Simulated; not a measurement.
# Lattice vibrations of BaF₂ along high-symmetry lines

Frankdicksonite (BaF₂), cubic, space group Fm3̄m (No. 225), a = 6.044 Å. The phonons were computed with LDA by density-functional perturbation theory on 4 × 4 × 4 wavevectors, at the computed lattice constants. The density of states is smoothed a little.

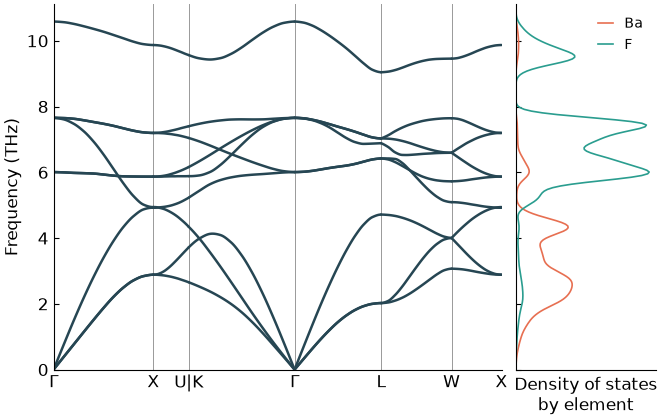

Between 7.66 and 9.04 THz there are no modes; this gap parts the highest branch from the rest. F takes the larger part on both sides of the gap: about 65 % under it and about 95 % over it. Half of the modes lie below 6.09 THz. With these modes the heat capacity at 300 K is 92 % of the Dulong–Petit value. The zero-point energy comes to 36 meV per atom. The LO–TO splitting is included. It puts the highest mode at Γ, approached from X, at 10.59 THz; without it all modes there would lie at 7.66 THz or below.

| point | frequencies (THz) |
| --- | --- |
| Γ | 0.00 (3×), 6.01 (2×), 7.66 (3×), 10.59 |
| X | 2.89 (2×), 4.92, 4.94, 5.87 (2×), 7.20 (2×), 9.87 |
| U, K | 2.66, 3.72, 4.34, 5.23, 5.88, 6.16, 7.05, 7.40, 9.57 |
| L | 2.02 (2×), 4.72, 6.42 (2×), 6.89, 7.03 (2×), 9.04 |
| W | 3.07, 4.00 (2×), 5.09, 5.73, 6.60 (2×), 7.64, 9.46 |

Run time: 3.5 min on 4 threads of Arm Neoverse N1, shared host (DFPT phonons, LDA, BaF2, 3 atoms, k-mesh 8×8×8, cutoff 420 eV, q-mesh 4×4×4).
